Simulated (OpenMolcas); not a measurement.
# Multiconfigurational calculation for Yb⁴⁺

Yb⁴⁺. Computed at this level: state-averaged SS-CASPT2, IPEA shift 0.75, imaginary shift 0.1 hartree, closed shells 5s 5p correlated, active space 12 electrons in the shell 4f, basis ANO-R1, X2C scalar Hamiltonian, spin-orbit coupling by RASSI with atomic mean-field integrals (OpenMolcas).

## Input file
```
&GATEWAY
Coord
1

Yb 0.0 0.0 0.0
Basis=ANO-R1
Group=XYZ
NoMove
AngMom=0.0 0.0 0.0
AMFI
&SEWARD
&RASSCF
FileOrb=start.orb
Symmetry=1
Spin=3
nActEl=12 0 0
Inactive=15 12
Ras2=0 7
CIRoot=21 21 1
SDav=21
CIMx=300
Iter=120 100
PrWF=0.3
OrbListing=Nothing
MaxOrb=0
Atom
>>> COPY $Project.JobIph JOB001
&RASSCF
FileOrb=start.orb
Symmetry=1
Spin=1
nActEl=12 0 0
Inactive=15 12
Ras2=0 7
CIRoot=28 28 1
SDav=28
CIMx=300
Iter=120 100
PrWF=0.3
OrbListing=Nothing
MaxOrb=0
Atom
CIOnly
>>> COPY $Project.JobIph JOB002
&RASSI
NrOfJobIphs=2 18 14
1 2 3 4 5 6 7 8 9 10 11 12 13 14 15 16 17 18
1 2 3 4 5 6 7 8 9 10 11 12 13 14
IphNames
JOB001
JOB002
EJob
SpinOrbit
DIPRint=1.0
SOCoupling=1000.0
Subsets=2
MEES
Property=10
'ANGMOM' 1 'ANGMOM' 2 'ANGMOM' 3 'MLTPL  1' 1 'MLTPL  1' 2 'MLTPL  1' 3
'AMFI' 1 'AMFI' 2 'AMFI' 3 'MLTPL  2' 6
SOProperty=3
'ANGMOM' 1 'ANGMOM' 2 'ANGMOM' 3
>>> COPY JOB001 $Project.JobIph
&CASPT2
Multistate=18 1 2 3 4 5 6 7 8 9 10 11 12 13 14 15 16 17 18
Frozen=14 9
IPEA=0.75
Imaginary=0.1
MaxIter=60
WThr=0.0 0.3 0.05
PrWF=0.5
NoMix
>>> COPY JOB002 $Project.JobIph
&CASPT2
Multistate=14 1 2 3 4 5 6 7 8 9 10 11 12 13 14
Frozen=14 9
IPEA=0.75
Imaginary=0.1
MaxIter=60
WThr=0.0 0.3 0.05
PrWF=0.5
NoMix
```

The file start.orb holds starting orbitals from an earlier step. A driver script formed the levels outside the program, from RASSI's spin-orbit matrix and the CASPT2 energies (for multi-state variants, the effective Hamiltonian), averaged over the components of each term or state. The log and the time are those of the CASPT2 step.

Hardware: 1 CPU thread, shared host.

Run as:
```bash
OMP_NUM_THREADS=1 MOLCAS_MEM=2252 MOLCAS_PROJECT=a pymolcas a.inp > a.log  # once for each step of the input, in one work folder
```

## Output (extracts)
```
--- CASPT2 ---
Orbital specifications:
      -----------------------

      Symmetry species                           1   2
                                                ag  au
      Frozen orbitals                           14   9
      Inactive orbitals                          1   3
      Active orbitals                            0   7
      Secondary orbitals                         7  10
      Deleted orbitals                           0   0
      Number of basis functions                 22  29
Type of calculation                        MS-CASPT2
      Fock operator                              state-specific
      IPEA shift                                 0.75
      Real shift                                 0.00
      Imaginary shift                            0.10
      The input orbitals will be transformed to quasi-canonical
Reference energy:      -14051.7272377785
      E2 (Non-variational):      -0.3868564584
      Shift correction:          -0.0001320894
      E2 (Variational):          -0.3869885477
      Total energy:          -14052.1142263263
      Residual norm:              0.0000000644
      Reference weight:           0.93692
      Contributions to the CASPT2 correlation energy
      Active & Virtual Only:         -0.2273031003
      One Inactive Excited:          -0.0409809127
      Two Inactive Excited:          -0.1185724453
Reference energy:      -14051.7272377785
      E2 (Non-variational):      -0.3866656037
      Shift correction:          -0.0001318313
      E2 (Variational):          -0.3867974351
      Total energy:          -14052.1140352136
      Residual norm:              0.0000000620
      Reference weight:           0.93699
      Contributions to the CASPT2 correlation energy
      Active & Virtual Only:         -0.2272153974
      One Inactive Excited:          -0.0408697108
      Two Inactive Excited:          -0.1185804955
::    CASPT2 Root  1     Total energy: -14052.11422633
::    CASPT2 Root  2     Total energy: -14052.11403521
::    CASPT2 Root  3     Total energy: -14052.11413110
::    CASPT2 Root  4     Total energy: -14052.11403832
::    CASPT2 Root  5     Total energy: -14052.11414944
::    CASPT2 Root  6     Total energy: -14052.11407825
::    CASPT2 Root  7     Total energy: -14052.11413599
::    CASPT2 Root  8     Total energy: -14052.11412405
::    CASPT2 Root  9     Total energy: -14052.11405511
::    CASPT2 Root 10     Total energy: -14052.11393856
::    CASPT2 Root 11     Total energy: -14052.11420843
::    CASPT2 Root 12     Total energy: -14052.07813315
::    CASPT2 Root 13     Total energy: -14052.07782786
::    CASPT2 Root 14     Total energy: -14052.07803386
::    CASPT2 Root 15     Total energy: -14052.07801288
::    CASPT2 Root 16     Total energy: -14052.07795699
::    CASPT2 Root 17     Total energy: -14052.07778546
::    CASPT2 Root 18     Total energy: -14052.07790512
::    MS-CASPT2 Root  1     Total energy: -14052.11451004
::    MS-CASPT2 Root  2     Total energy: -14052.11435702
::    MS-CASPT2 Root  3     Total energy: -14052.11434254
::    MS-CASPT2 Root  4     Total energy: -14052.11420738
::    MS-CASPT2 Root  5     Total energy: -14052.11416948
::    MS-CASPT2 Root  6     Total energy: -14052.11414596
::    MS-CASPT2 Root  7     Total energy: -14052.11401854
::    MS-CASPT2 Root  8     Total energy: -14052.11395722
::    MS-CASPT2 Root  9     Total energy: -14052.11389646
::    MS-CASPT2 Root 10     Total energy: -14052.11379140
::    MS-CASPT2 Root 11     Total energy: -14052.11375217
::    MS-CASPT2 Root 12     Total energy: -14052.07814010
--- CASPT2 ---
Orbital specifications:
      -----------------------

      Symmetry species                           1   2
                                                ag  au
      Frozen orbitals                           14   9
      Inactive orbitals                          1   3
      Active orbitals                            0   7
      Secondary orbitals                         7  10
      Deleted orbitals                           0   0
      Number of basis functions                 22  29
Type of calculation                        MS-CASPT2
      Fock operator                              state-specific
      IPEA shift                                 0.75
      Real shift                                 0.00
      Imaginary shift                            0.10
      The input orbitals will be transformed to quasi-canonical
Reference energy:      -14051.6824524991
      E2 (Non-variational):      -0.3859305609
      Shift correction:          -0.0001362575
      E2 (Variational):          -0.3860668184
      Total energy:          -14052.0685193175
      Residual norm:              0.0000002150
      Reference weight:           0.93691
      Contributions to the CASPT2 correlation energy
      Active & Virtual Only:         -0.2264430892
      One Inactive Excited:          -0.0409037666
      Two Inactive Excited:          -0.1185837051
Reference energy:      -14051.6824524990
      E2 (Non-variational):      -0.3860903633
      Shift correction:          -0.0001368984
      E2 (Variational):          -0.3862272617
      Total energy:          -14052.0686797607
      Residual norm:              0.0000002197
      Reference weight:           0.93684
      Contributions to the CASPT2 correlation energy
      Active & Virtual Only:         -0.2265142929
      One Inactive Excited:          -0.0409903159
      Two Inactive Excited:          -0.1185857544
::    CASPT2 Root  1     Total energy: -14052.06851932
::    CASPT2 Root  2     Total energy: -14052.06867976
::    CASPT2 Root  3     Total energy: -14052.06865107
::    CASPT2 Root  4     Total energy: -14052.06847417
::    CASPT2 Root  5     Total energy: -14052.06838653
::    CASPT2 Root  6     Total energy: -14052.06840684
::    CASPT2 Root  7     Total energy: -14052.06832991
::    CASPT2 Root  8     Total energy: -14052.06907711
::    CASPT2 Root  9     Total energy: -14052.06854807
::    CASPT2 Root 10     Total energy: -14051.98231032
::    CASPT2 Root 11     Total energy: -14051.98226466
::    CASPT2 Root 12     Total energy: -14051.98212526
::    CASPT2 Root 13     Total energy: -14051.98209539
::    CASPT2 Root 14     Total energy: -14051.98214984
::    MS-CASPT2 Root  1     Total energy: -14052.06928763
::    MS-CASPT2 Root  2     Total energy: -14052.06912120
::    MS-CASPT2 Root  3     Total energy: -14052.06885942
::    MS-CASPT2 Root  4     Total energy: -14052.06869125
::    MS-CASPT2 Root  5     Total energy: -14052.06855585
::    MS-CASPT2 Root  6     Total energy: -14052.06850258
::    MS-CASPT2 Root  7     Total energy: -14052.06813740
::    MS-CASPT2 Root  8     Total energy: -14052.06811131
::    MS-CASPT2 Root  9     Total energy: -14052.06780810
::    MS-CASPT2 Root 10     Total energy: -14051.98231156
::    MS-CASPT2 Root 11     Total energy: -14051.98226851
::    MS-CASPT2 Root 12     Total energy: -14051.98216517
::    MS-CASPT2 Root 13     Total energy: -14051.98212061
::    MS-CASPT2 Root 14     Total energy: -14051.98207765
```

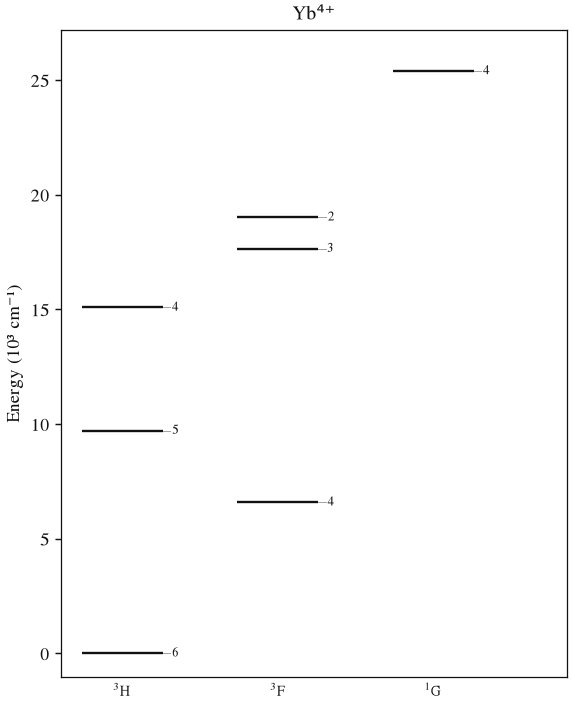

Fig. 1: Level diagram of Yb⁴⁺ (ytterbium, Z = 70). The lowest level is 4f¹² ³H₆. The first excited level, 4f¹² ³F₄, lies at 6,590 cm⁻¹. The ground term spreads over 15,100 cm⁻¹ in the order J = 6, 5, 4, an inverted multiplet. All levels drawn have even parity, so no electric dipole line joins them. The leading LS term holds 79 % of a level on average, 100 % of the ground level. The ground level has g = 1.167. Spin-orbit coupling puts the ground level 8,090 cm⁻¹ below the lowest spin-free term.

```tsv
Configuration	Level	E (cm⁻¹)	Landé g
4f¹²	³H₆	0	1.167
4f¹²	³F₄	6,588	1.130
4f¹²	³H₅	9,712	1.033
4f¹²	³H₄	15,080	0.962
4f¹²	³F₃	17,650	1.084
4f¹²	³F₂	19,020	0.720
4f¹²	¹G₄	25,390	0.959
```

## Results in brief

- outcome: converged
- lowest level: 4f¹² ³H₆
- first excited level: 4f¹² ³F₄, 6,588 cm⁻¹ (measured: 6,112)
- energy of the lowest spin-free term: −14052.11410 hartree
- energy of the lowest spin-orbit level: −14052.15098 hartree
- CASPT2 correlation energy: −0.3869 hartree
- largest spread among components of a term: 164.0 cm⁻¹
- lowest reference weight: 0.935
- wall time: 8.7 s

## Remarks

The components of ¹G, which symmetry makes degenerate, are split by 164 cm⁻¹ in CASPT2, and those of 2 more by over 50 cm⁻¹. This is an artefact; the levels of such states rest on averages and are uncertain by about as much. The run is of multi-state type; this report uses its single-state energies. To bear in mind: small basis contracted for the neutral atom, rough for a high charge; only configurations of the active space are included; spin-free states above about 37,000 cm⁻¹ are left out of the spin-orbit step.
